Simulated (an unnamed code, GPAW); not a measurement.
# Polarisability and absorbance of two-dimensional PdS2 (model structure), part 2 of 2

Wanted: the polarisability per area and the absorbance of a PdS2 (model structure) sheet. The structure is a model built here, which may or may not match a known phase. The cell is first relaxed with the unnamed code.

GPAW 26.7.0; DFT, PBE, plane-wave PAW (GPAW data sets), scalar-relativistic, RPA, optical limit.

So far: The starting structure; Relaxation.

## 3. Ground state

First the ground state: is it a metal or has it a gap?

This step: DFT, PBE, plane-wave PAW (GPAW data sets), scalar-relativistic, ground state (GPAW 26.7.0).

The cell differs from the one that the last finished run ended in (c 28.711 → 18.360 Å).

gs.py reads:

```python
from ase import Atoms
from ase.dft.bandgap import bandgap
from gpaw import GPAW, PW, FermiDirac

atoms = Atoms(['Pd', 'S', 'S'],
              cell=[[3.551892145605, 0.000000005944, 0.000000000000],
                    [1.775946067654, 3.076028832568, 0.000000000000],
                    [0.000000000000, 0.000000000000, 18.360152070000]],
              scaled_positions=[[0.333333333333, 0.333333333333, 0.500000000000],
                                [0.000000000000, 0.000000000000, 0.567597189100],
                                [0.666666666667, 0.666666666667, 0.432402810900]],
              pbc=[True, True, False])
atoms.calc = GPAW(mode=PW(400), xc='PBE', kpts={'size': (7, 7, 1), 'gamma': True},
                  occupations=FermiDirac(0.05), maxiter=150, txt='gs.txt')
print('energy (eV)', atoms.get_potential_energy())
print('Fermi level (eV)', atoms.calc.get_fermi_level())
print('valence electrons', atoms.calc.get_number_of_electrons())
print('gap (eV)', bandgap(atoms.calc, output=None)[0])
print('direct gap (eV)', bandgap(atoms.calc, direct=True, output=None)[0])
atoms.calc.write('gs.gpw')
```

Started as:

```
$ OMP_NUM_THREADS=1 python gs.py
```

Numbers of over 12 decimals in the logs are rounded to 6 here.

Log:

```text
__  _  _
 | _ |_)|_||  |
 |__||  | ||/\| - 26.7.0

Versions:
  Python: 3.12.14
  ASE:    3.29.0
  Numpy:  2.5.5
  Scipy:  1.18.1
  Libxc:  7.0.0

Input parameters:
  mode=PW(ecut=400.0),
  kpts=MonkhorstPack(size=(7, 7, 1), gamma=True),
  maxiter=150,
  occupations=Occupations(name='fermi-dirac', width=0.05, fixmagmom=False),
  xc=XC(name='PBE')

Diagonalizing LCAO Hamiltonian
Converting LCAO to pw mode

       S
            Pd
                  S

Atoms  # Å, Bohr magnetons
|   | symbol |        x |        y |         z |    initial magnetic moments |
| 0 |     Pd | 1.775946 | 1.025343 |  9.180076 | ( 0.0000,  0.0000,  0.0000) |
| 1 |      S | 0.000000 | 0.000000 | 10.421171 | ( 0.0000,  0.0000,  0.0000) |
| 2 |      S | 3.551892 | 2.050686 |  7.938981 | ( 0.0000,  0.0000,  0.0000) |

Unit cell  # Å
| periodic |        x |        y |         z |   lengths |    angles |
|      yes | 3.551892 | 0.000000 |  0.000000 |  3.551892 | 90.000000 |
|      yes | 1.775946 | 3.076029 |  0.000000 |  3.551892 | 90.000000 |
|       no | 0.000000 | 0.000000 | 18.360152 | 18.360152 | 60.000000 |

Number of symmetries: 6
Symmetry operations  # r_c * U_cc + t_c -> r_c
|   | kind |            matrix            |
| 0 |  E   |  1, 0, 0,  0, 1, 0,  0, 0, 1 |
| 1 |  σ   |  1,-1, 0,  0,-1, 0,  0, 0, 1 |
| 2 |  σ   |  0, 1, 0,  1, 0, 0,  0, 0, 1 |
| 3 |  C3  |  0,-1, 0,  1,-1, 0,  0, 0, 1 |
| 4 |  C3  | -1, 1, 0, -1, 0, 0,  0, 0, 1 |
| 5 |  σ   | -1, 0, 0, -1, 1, 0,  0, 0, 1 |

BZ-sampling:
  Number of BZ points: 49
  Number of IBZ points: 8

  Monkhorst-Pack size: [7, 7, 1]
  Monkhorst-Pack shift: [0, 0, 0]

K-points  # in reciprocal-cell coordinates
|   |                                coordinates |     weight |
| 0 | (  0.00000000,   0.00000000,   0.00000000) | 0.02040816 |
| 1 | (  0.14285714,   0.14285714,   0.00000000) | 0.12244898 |
| 2 | (  0.28571429,   0.14285714,   0.00000000) | 0.12244898 |
| 3 | (  0.28571429,   0.28571429,   0.00000000) | 0.12244898 |
| 4 | (  0.42857143,  -0.28571429,   0.00000000) | 0.12244898 |
| 5 | (  0.42857143,  -0.14285714,   0.00000000) | 0.12244898 |
| 6 | (  0.42857143,   0.28571429,   0.00000000) | 0.24489796 |
| 7 | (  0.42857143,   0.42857143,   0.00000000) | 0.12244898 |

Plane wave coefficients: 3661
Cutoff: 400.0 eV

Spin-components: 1 (collinear spins)
Bands:           20
Projectors:      16
Spin-degeneracy: 2
Datatype:        complex128

Parallelization:
  kpt:    1
  domain: 1
  band:   1

Density:
  Valence electrons: 28.0
  Components: 1
  Grid points: [18 18 90]
  Charge: 0.0  # |e|

Potential:
  Grid points: [18 18 90]

species:
  Pd:
    name:    Palladium
    id:
    Z:       46.0
    valence: 16
    core:    30
    charge:  0.0  # [|e|]
    compensation charges:
      type: gauss
      rc: 0.38  # [Å]
      lmax: 2
    cutoffs:
      filter: 2.38  # [Å]
      core: 2.28  # [Å]
    projectors
    | kind |    occ | energy [eV] | rcut [Å] |
    |   5s |  0.000 |      -3.315 |    1.228 |
    |   4p |  6.000 |     -51.209 |    1.360 |
    |   5p |  0.000 |      -0.314 |    1.360 |
    |   4d | 10.000 |      -4.047 |    1.228 |
    |    s |        |      23.896 |    1.228 |
    |    d |        |      23.165 |    1.228 |

    Using partial waves for Pd as LCAO basis

  S:
    name:    Sulfur
    id:
    Z:       16.0
    valence: 6
    core:    10
    charge:  0.0  # [|e|]
    compensation charges:
      type: gauss
      rc: 0.24  # [Å]
      lmax: 2
    cutoffs:
      filter: 1.77  # [Å]
      core: 1.66  # [Å]
    projectors
    | kind |    occ | energy [eV] | rcut [Å] |
    |   3s |  2.000 |     -17.254 |    0.974 |
    |   3p |  4.000 |      -7.008 |    0.979 |
    |    s |        |       9.957 |    0.974 |
    |    p |        |      20.203 |    0.979 |
    |    d |        |       0.000 |    0.900 |

    Using partial waves for S as LCAO basis

Reference energy: -158942.730513  # eV

eigensolver:
  PPCG
  Converge bands: occupied
  niter=2

density mixing:
  MSR1-Mixer
  Pratt-step length: 0.05
  Maximum mixing coefficient: 0.75
  Old densities: 10
  SVD Regularization: 0.005
  Good broyden scale: 1.0
  Trust region scale: 1.0
  Backstep threshold: 4.0
  History deletion threshold: 6.0
  Fourier metric: weight=20.0, sigma=0.015

occupation numbers:
  Fermi-Dirac:
    width: 0.0500  # eV

poisson solver:
  ecut: 3200.0  # eV

xc functional:
  name: PBE with 2 nearest neighbor stencil

convergence criteria:
- Maximum [total energy] change in last 3 cyles: 0.0005 eV / valence electron
- Maximum integral of absolute [dens]ity change: 0.0001 electrons / valence electron
- Maximum integral of absolute [eigenst]ate change: 4e-08 eV^2 / valence electron
maximum number of iterations: 150

SCF iterations
|iter     |      energy | eigst |  dens |
|iter:   1||  -18.120576 | +0.49 |       |
|iter:   2||  -15.550087 | -0.65 | -0.79 |
|iter:   3||  -12.630408 | -0.07 | -0.90 |
|iter:   4||  -12.542728 | -1.35 | -1.55 |
|iter:   5||  -12.510795 | -2.19 | -1.71 |
|iter:   6||  -12.510404 | -3.00 | -2.57 |
|iter:   7||  -12.510477c| -3.39 | -3.22 |
|iter:   8||  -12.510503c| -3.94 | -3.70 |
|iter:   9||  -12.510511c| -4.30 | -4.28c|
|iter:  10||  -12.510514c| -4.75 | -4.73c|
|iter:  11||  -12.510515c| -5.09 | -5.16c|
|iter:  12||  -12.510515c| -5.54 | -5.44c|
|iter:  13||  -12.510515c| -5.88 | -5.79c|
|iter:  14||  -12.510515c| -6.39 | -5.78c|
|iter:  15||  -12.510515c| -6.87 | -6.05c|
|iter:  16||  -12.510515c| -7.36 | -6.32c|
|iter:  17||  -12.510515c| -7.71c| -6.69c|

Converged in 17 steps
Energy contributions relative to reference atoms: (reference = -158942.730513)

Energy contributions:
  Kinetic:          -0.604133
  Coulomb:          -6.077803
  Zero:              0.070688
  External:          0.000000
  Xc:               -5.899268
  Entropy:          -0.000001
  Spinorbit:         0.000000
  ----------------------------
  Free energy:     -12.510516
  Extrapolated:    -12.510515

dipole moment: (-17.541914, -10.127829, 0.000001)  # |e|*Ang

Fermi level: -2.351
Eigenvalues  # (at kpt = [0.000, 0.000, 0.000])
| band index |      eig [eV] | occ [0-2] |
|          0 |       -53.786 |     2.000 |
|        ... |               |           |
|          6 |        -8.098 |     2.000 |
|          7 |        -7.863 |     2.000 |
|          8 |        -5.939 |     2.000 |
|          9 |        -5.939 |     2.000 |
|         10 |        -3.920 |     2.000 |
|         11 |        -3.553 |     2.000 |
|         12 |        -3.029 |     2.000 |
|         13 |        -3.029 |     2.000 |
|         14 |        -0.469 |     0.000 |
|         15 |        -0.469 |     0.000 |
|         16 |         2.590 |     0.000 |
|         17 |         2.930 |     0.000 |
|         18 |         3.457 |     0.000 |
|         19 |         3.635 |     0.000 |

Gap: 1.353 eV
Transition (v -> c):
  (s=0, k=0, n=13, [0.00, 0.00, 0.00]) -> (s=0, k=3, n=14, [0.29, 0.29, 0.00])
Direct/indirect transitions are different
Direct gap: 1.546 eV
Transition at: (s=0, k=2, n=13, [0.29, 0.14, 0.00])
vacuum-level: 3.328  # V

--- standard output ---
energy (eV) -12.510515
Fermi level (eV) -2.350680
valence electrons 28.0
gap (eV) 1.353302
direct gap (eV) 1.545764
```

Read-outs, printed or worked out from the files:

```
energy                 : -12.51 eV
Fermi energy           : -2.351 eV
gap on the k-mesh      : 1.353 eV
direct gap on the mesh : 1.546 eV
electrons              : 28
```

There is a gap, 1.35 eV on this mesh (points off the mesh can give less), so no carriers' term is needed.

## 4. Bands for the response

At the fixed density, many empty bands are solved on the mesh of the response, since the spectrum sums over them.

This step: DFT, PBE, plane-wave PAW (GPAW data sets), scalar-relativistic, bands at fixed density (GPAW 26.7.0).

nscf.py reads:

```python
from ase.dft.bandgap import bandgap
from gpaw import GPAW, FermiDirac

calc = GPAW('gs.gpw').fixed_density(kpts={'size': (24, 24, 1), 'gamma': True}, nbands=55, convergence={'bands': 49},
                                    occupations=FermiDirac(0.001), txt='nscf.txt')
print('gap (eV)', bandgap(calc, output=None)[0])
print('direct gap (eV)', bandgap(calc, direct=True, output=None)[0])
print('top band over the Fermi level (eV)', min(calc.get_eigenvalues(kpt=k)[48] for k in range(len(calc.get_ibz_k_points()))) - calc.get_fermi_level())
calc.write('full.gpw', mode='all')
```

Started as:

```
$ OMP_NUM_THREADS=1 python nscf.py
```

Log:

```text
Diagonalizing LCAO Hamiltonian
Converting LCAO to pw mode
convergence criteria:
- Maximum integral of absolute [eigenst]ate change: 4e-08 eV^2 / valence electron
maximum number of iterations: 150

SCF iterations
|iter     |      energy | eigst |  dens |
|iter:   1||             | +3.37 |       |
|iter:   2||             | +2.07 |       |
|iter:   3||             | +1.22 |       |
|iter:   4||             | +0.14 |       |
|iter:   5||             | -0.68 |       |
|iter:   6||             | -1.56 |       |
|iter:   7||             | -2.14 |       |
|iter:   8||             | -2.73 |       |
|iter:   9||             | -3.08 |       |
|iter:  10||             | -3.46 |       |
|iter:  11||             | -3.76 |       |
|iter:  12||             | -4.08 |       |
|iter:  13||             | -4.37 |       |
|iter:  14||             | -4.70 |       |
|iter:  15||             | -4.98 |       |
|iter:  16||             | -5.29 |       |
[...]
|iter:  24||             | -6.68 |       |
|iter:  25||             | -6.82 |       |
|iter:  26||             | -6.93 |       |
|iter:  27||             | -7.04 |       |
|iter:  28||             | -7.13 |       |
|iter:  29||             | -7.22 |       |
|iter:  30||             | -7.30 |       |
|iter:  31||             | -7.37 |       |
|iter:  32||             | -7.44c|       |
SCF steps: 32
  __  _  _
 | _ |_)|_||  |
 |__||  | ||/\| - 26.7.0

Versions:
  Python: 3.12.14
  ASE:    3.29.0
  Numpy:  2.5.5
  Scipy:  1.18.1
  Libxc:  7.0.0

Input parameters:
  mode=PW(ecut=400.0),
  convergence={'bands': 49},
  gpts=array([18, 18, 90]),
  kpts=MonkhorstPack(size=(24, 24, 1), gamma=True),
  maxiter=150,
  nbands=55,
  occupations=Occupations(name='fermi-dirac', width=0.001, fixmagmom=False),
  parallel={},
  xc=XC(name='PBE')

--- standard output ---
gap (eV) 1.245053
direct gap (eV) 1.370112
top band over the Fermi level (eV) 18.521731
```

This step gave:

| Item | Value |
| --- | --- |
| gap on the k-mesh | 1.245 eV |
| direct gap on the mesh | 1.370 eV |

## 5. Dielectric function, RPA

Local fields let the induced charge screen the field inside the cell, which as a rule lowers ε, most along directions where the density is uneven.

This step: DFT, PBE, plane-wave PAW (GPAW data sets), scalar-relativistic, RPA, optical limit (GPAW 26.7.0).

df.py reads:

```python
from gpaw.response.df import DielectricFunction

df = DielectricFunction('full.gpw', frequencies={'type': 'nonlinear', 'domega0': 0.03, 'omega2': 8},
                        ecut=50,
                        eta=0.15,
                        nbands=49,
                        truncation='2D',
                        txt='df.txt')
for direction in ['x', 'z']:
    df.get_polarizability(xc='RPA', direction=direction, filename=f'df_{direction}.csv')
```

Started as:

```
$ OMP_NUM_THREADS=1 python df.py
```

Log:

```text
Using integrator: PointIntegrator
NonLinearFrequencyDescriptor(from 0.000 to 72.933 eV, 510 points)
Nonperiodic BCs:  [False False  True]
Using integrator: PointIntegrator
NonLinearFrequencyDescriptor(from 0.000 to 72.933 eV, 510 points)
Nonperiodic BCs:  [False False  True]

Calculating chi0 body with:
    Ground state adapter containing:
    Number of spins: 1
    Number of kpoints: 576
    Number of irreducible kpoints: 61
    Number of completely occupied states: 14
    Number of partially occupied states: 14

    Linear response parametrization:
    q_c: [0.0, 0.0, 0.0]
    Number of frequency points: 510
    Planewave cutoff: 50.0
    Number of bands: 49
    Number of planewaves: 153
    Broadening (eta): 0.15

Integrating chi0 body.

Symmetries of q_c:
    Direct symmetries (Uq -> q): 6
    Indirect symmetries (TUq -> q): 6
In total 12 allowed symmetries.

61 groups of equivalent kpoints. 89.409722% reduction.

Integral kind: spectral function

Calculating chi0 optical extensions with:
    Ground state adapter containing:
    Number of spins: 1
    Number of kpoints: 576
    Number of irreducible kpoints: 61
    Number of completely occupied states: 14
    Number of partially occupied states: 14

    Linear response parametrization:
    Number of frequency points: 510
    Planewave cutoff: 50.0
    Number of bands: 49
    Number of planewaves: 153
    Broadening (eta): 0.15
Integrating chi0 head and wings.

Symmetries of q_c:
    Direct symmetries (Uq -> q): 6
    Indirect symmetries (TUq -> q): 6
In total 12 allowed symmetries.

61 groups of equivalent kpoints. 89.409722% reduction.

Integral kind: spectral function wings
```

Numbers from this step:

```
static polarisability along x : 7.428 Å
strongest absorbance peak     : 1.783 eV
peak absorbance               : 11.64 %
```

The absorbance of the free sheet, E ∥ x has structure finer than the step of the table below, so its rows give means over 1 eV, whole bins alone (the curve runs from 0 to 18.5 eV). Peaks (eV: height): 1.8: 11.6, 2.5: 11.2, 8.6: 10.3, 12.3: 10.3.

Values under the direct gap are tails of Lorentzian lines. Table of absorbance of the free sheet, E ∥ x by photon energy; means over each step:

| photon energy (eV) | absorbance of the free sheet, E ∥ x (%) |
| --- | --- |
| 1 | 1.92 |
| 2 | 10.6 |
| 3 | 10.1 |
| 4 | 6.00 |
| 5 | 4.21 |
| 6 | 4.02 |
| 7 | 4.78 |
| 8 | 8.22 |
| 9 | 8.36 |
| 10 | 6.02 |
| 11 | 6.76 |
| 12 | 8.64 |
| 13 | 7.25 |
| 14 | 5.54 |
| 15 | 5.24 |
| 16 | 5.14 |
| 17 | 4.76 |
| 18 | 4.08 |

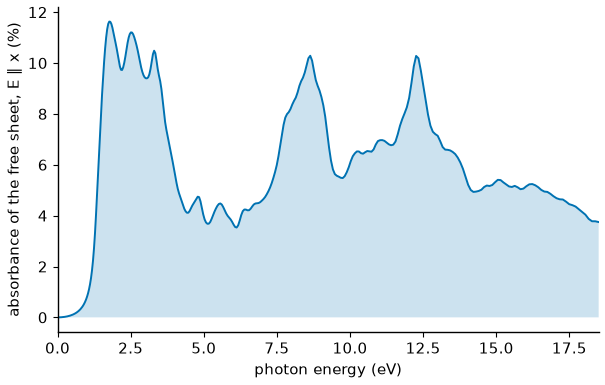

Absorbance of the free sheet, E ∥ x against photon energy.

The Im polarisability per area has structure finer than the step of the table below, so its rows give means over 1 eV, whole bins alone (the curve runs from 0 to 18.5 eV). Peaks (eV: height): E ∥ x 1.7: 11.9; E ∥ z 4.0: 0.0732, 7.8: 0.171, 14.5: 0.249.

Values under the direct gap are tails of Lorentzian lines. Table of Im polarisability per area by photon energy; means over each step:

| photon energy (eV) | E ∥ x (Å) | E ∥ z (Å) |
| --- | --- | --- |
| 1 | 2.51 | 0.00282 |
| 2 | 9.52 | 0.0317 |
| 3 | 5.99 | 0.0392 |
| 4 | 2.59 | 0.0570 |
| 5 | 1.39 | 0.0183 |
| 6 | 1.10 | 0.0680 |
| 7 | 1.13 | 0.115 |
| 8 | 1.76 | 0.158 |
| 9 | 1.61 | 0.118 |
| 10 | 1.01 | 0.110 |
| 11 | 1.04 | 0.128 |
| 12 | 1.24 | 0.149 |
| 13 | 0.950 | 0.208 |
| 14 | 0.662 | 0.223 |
| 15 | 0.579 | 0.227 |
| 16 | 0.533 | 0.220 |
| 17 | 0.463 | 0.250 |
| 18 | 0.372 | 0.362 |

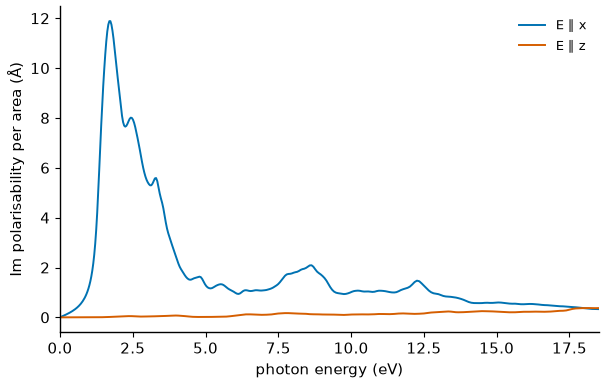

Im polarisability per area against photon energy.

Re polarisability per area against photon energy:

| photon energy (eV) | E ∥ x (Å) | E ∥ z (Å) |
| --- | --- | --- |
| 0 | 7.43 | 0.353 |
| 2 | 1.76 | 0.376 |
| 4 | -2.10 | 0.338 |
| 6 | -0.245 | 0.428 |
| 8 | 0.309 | 0.339 |
| 10 | -0.261 | 0.358 |
| 12 | -0.179 | 0.369 |
| 14 | -0.693 | 0.381 |
| 16 | -0.494 | 0.374 |
| 18 | -0.519 | 0.404 |

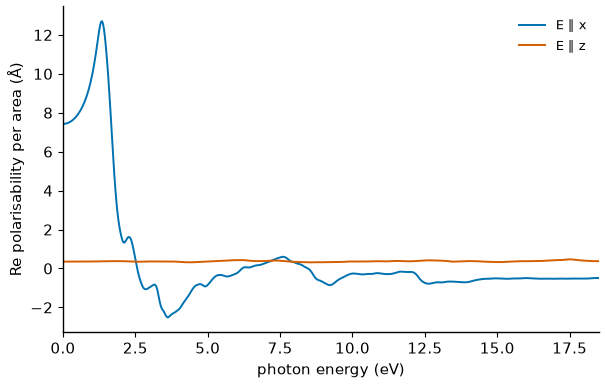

Re polarisability per area against photon energy.

## 6. Results

| Quantity | Value |
| --- | --- |
| static polarisability along x | 7.43 Å |
| strongest absorbance peak | 1.78 eV |
| peak absorbance | 11.6 % |

What this shows: At this level (PBE, RPA) the PdS2 sheet has a static in-plane polarisability of 7.43 Å and absorbs 9.9 % of green light at normal incidence. In the base run the highest peak of the absorbance is 11.6 % of normally incident light, at 1.78 eV (E ∥ x, up to 19 eV). On the mesh the gap is 1.25 eV and the least direct gap 1.37 eV, so on this mesh the band edges lie at different points. Excitons and phonon-assisted transitions are missing; PBE gaps are as a rule too small, which pulls the onset down and the polarisability up. The sum runs over mesh points, so small or evenly spaced maxima can still be ripples of the mesh. The curves end at 19 eV, about where the summed bands run out. GPAW gives the polarisability directly, with the Coulomb interaction cut off across the sheet. In this version of GPAW the matrix elements of the optical limit are incomplete, which can lower ε − 1 by up to a tenth where first-row anions or d states rule, and shift it by more in d metals.

[Machine, clock and banner lines and Python warnings are left out of the logs.]

[Logs are printed without paths, hosts, clocks, repeated set-up lines and the standing remarks that a program may print on its own settings, such as how far it seeks lower states.]

[Hosts, paths, dates, database ids (printed as entryN), source tags and the programs' standing remarks are cut or masked in the printed files.]
